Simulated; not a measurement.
Tc3Mo

Space group I4/mmm; the calculation finds a residual pressure of about −7 GPa at this fixed cell. The cell comes from a database of computed structures, not from a measurement.

```cif
data_structure
_symmetry_space_group_name_H-M 'P 1'
_symmetry_Int_Tables_number 1
_cell_length_a 3.9195
_cell_length_b 3.9195
_cell_length_c 7.8137
_cell_angle_alpha 90.000
_cell_angle_beta 90.000
_cell_angle_gamma 90.000
_cell_volume 120.04
loop_
_atom_site_label
_atom_site_type_symbol
_atom_site_fract_x
_atom_site_fract_y
_atom_site_fract_z
_atom_site_occupancy
Tc1 Tc 0.00000 0.50000 0.25000 1
Tc2 Tc 0.50000 0.00000 0.75000 1
Tc3 Tc 0.50000 0.00000 0.25000 1
Tc4 Tc 0.00000 0.50000 0.75000 1
Tc5 Tc 0.50000 0.50000 0.00000 1
Tc6 Tc 0.00000 0.00000 0.50000 1
Mo1 Mo 0.00000 0.00000 0.00000 1
Mo2 Mo 0.50000 0.50000 0.50000 1
```

These are results of DFT r2SCAN, scalar-relativistic, plane waves, PAW, not measurements.

What will a map of ρ − Σ ρ(atoms) show?

Answer. Tc–Tc (2.77 Å): Δρ is +0.04 e/Å³ at the midpoint.
Mo–Tc (2.77 Å): Δρ is +0.04 e/Å³ at the midpoint.
Over the whole cell, outside the masked cores, the largest gain, 0.06 e/Å³, lies 1.6 Å from a molybdenum nucleus and 1.7 Å from a technetium one, and the largest loss lies at the edge of the masked core of Mo.
In all about 0.27 e an atom is rearranged against the free atoms.

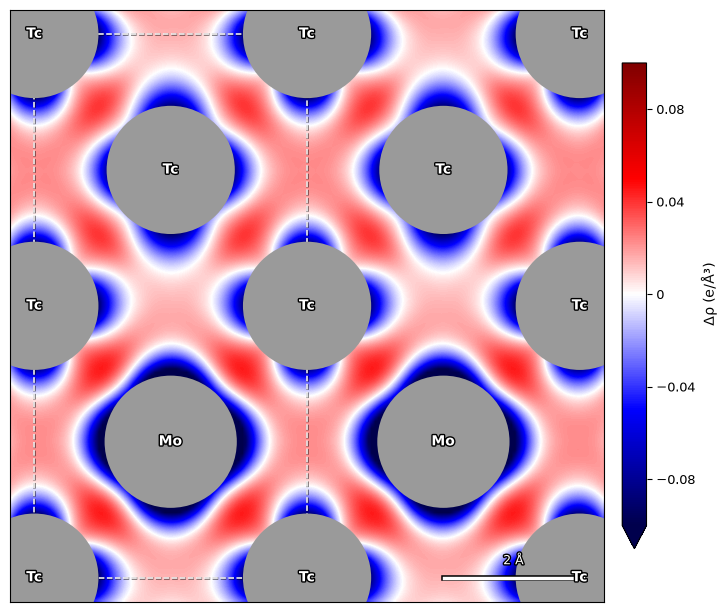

Computed deformation density: a map on the (010) plane of the conventional cell, with grey discs over the atomic cores.

Cores are masked to 0.9 Å (Tc) and 1.0 Å (Mo).

In a PAW calculation such maps are meaningful between the atoms, not at the nuclei.

The run took 2.1 min on 1 thread of Arm Neoverse N1, on a shared host, peak memory 0.68 GiB.
